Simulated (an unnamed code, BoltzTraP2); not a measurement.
The system is NaYS2, space group R-3m.

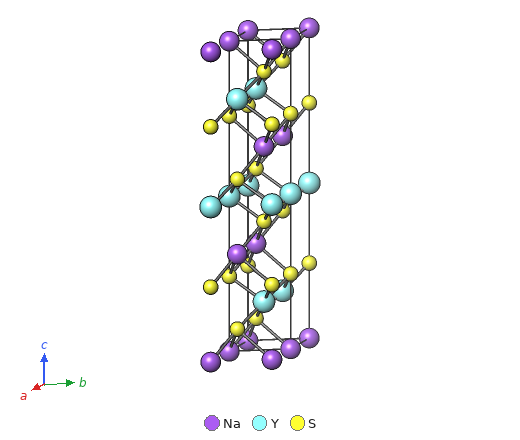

The structure (sodium purple, yttrium teal, sulfur yellow). Bonds to atoms that aren't drawn are left out. 2×1×1 conventional cells are drawn. Some periodic images of atoms are drawn too.

The structure is trigonal, space group R-3m (No. 166). The conventional cell has a = 3.960 Å, b = 3.960 Å, c = 19.867 Å, α = 90.00°, β = 90.00°, γ = 120.00°. Na has 6 S at 2.93 Å nearest. Nearest to Y lie 6 S at 2.73 Å. Nearest to S lie 3 Y at 2.73 Å and 3 Na at 2.93 Å. Farther neighbours and most contacts between anions are not listed.

```xyz
4
Lattice="1.9802 1.1433 6.6223 -1.9802 1.1433 6.6223 0.0000 -2.2865 6.6223" Properties=species:S:1:pos:R:3 pbc="T T T"
Na    1.9802    1.1433    6.6223
Y     0.0000    0.0000    9.9335
S     0.0000    0.0000    4.7981
S     0.0000    0.0000   15.0689
```

Computed with the unnamed code: DFT LDA, scalar-relativistic, plane waves, PAW. Run with cutoff 420 eV, 9×9×9 k-mesh, fixed occupations. The relaxation-time mobilities include in-scattering, computed again from the inputs after a first pass without it. The continuum model cannot tell whether a carrier traps itself on a few atoms, as holes do in many halides and oxides. Two models stand side by side: the polaron model dresses the carrier and counts polar modes alone, while the relaxation-time model keeps the bare mass and adds acoustic and impurity scattering, so their mobilities need not agree. Hellwarth's formula also reads low where kT is well under the phonon energy, by about 3kT/2ħω.

What does the calculation give for the Born charge (rows field, columns displacement)?

Neutrality makes the Born charges add up to zero. The most electronegative element, S, alone carries negative charge. Symmetry leaves 3 kinds of site among the 4 atoms, and equivalent atoms share their principal values. Mean Born charge (rows field, columns displacement): Na1 1.27, Y2 3.49, S3 -2.38 e.

Born charge (rows field, columns displacement) (e), principal values of the symmetric part by kind of site:

| atom | atoms with these values | low | middle | high | mean |
| --- | --- | --- | --- | --- | --- |
| Na1 | 1 | 1.08 | 1.08 | 1.66 | 1.27 |
| Y2 | 1 | 1.92 | 4.27 | 4.27 | 3.49 |
| S3 | 2 | -2.68 | -2.68 | -1.79 | -2.38 |

In full for S3:

```
-2.68  0.00  0.00
 0.00 -2.68  0.00
 0.00  0.00 -1.79
```

Measured cost of this study's runs, whether or not they are used above (LDA, NaYS2, 4 atoms), all on 2 threads of Arm Neoverse V2, shared host:

| program | run | k-mesh | cutoff | dense mesh | runs | wall time |
| --- | --- | --- | --- | --- | --- | --- |
| unnamed code | SCF | 6×6×6 | 420 eV | – | 3 | 1.6 to 4.9 s each |
| unnamed code | relaxation of atoms | 9×9×9 | 420 eV | – | 1 | 17 s |
| unnamed code | SCF, dense-mesh levels and bands, from a saved state | 9×9×9 | 420 eV | 15×15×15 | 1 | 18 s |
| unnamed code | SCF and states at listed k-points, from a saved state | 9×9×9 | 420 eV | – | 3 | 5 to 8.3 s each |
| BoltzTraP2 | BoltzTraP2 interpolation and integration | – | – | 15×15×15 | 1 | 4 s |
| unnamed code | relaxation of atoms and states at listed k-points | 6×6×6 | 420 eV | – | 6 | 7.2 to 14 s each |
| unnamed code | DFPT phonons | 9×9×9 | 420 eV | – | 1 | 5.1 min |

[Launcher and loader lines and one remark on files are left out of these logs.]

[Logs are printed without paths, hosts, clocks, repeated set-up lines and the standing remarks that a program may print on its own settings, such as how far it seeks lower states.]

[Hosts, paths, dates, database ids (printed as entryN), source tags and the programs' standing remarks are cut or masked in the printed files.]
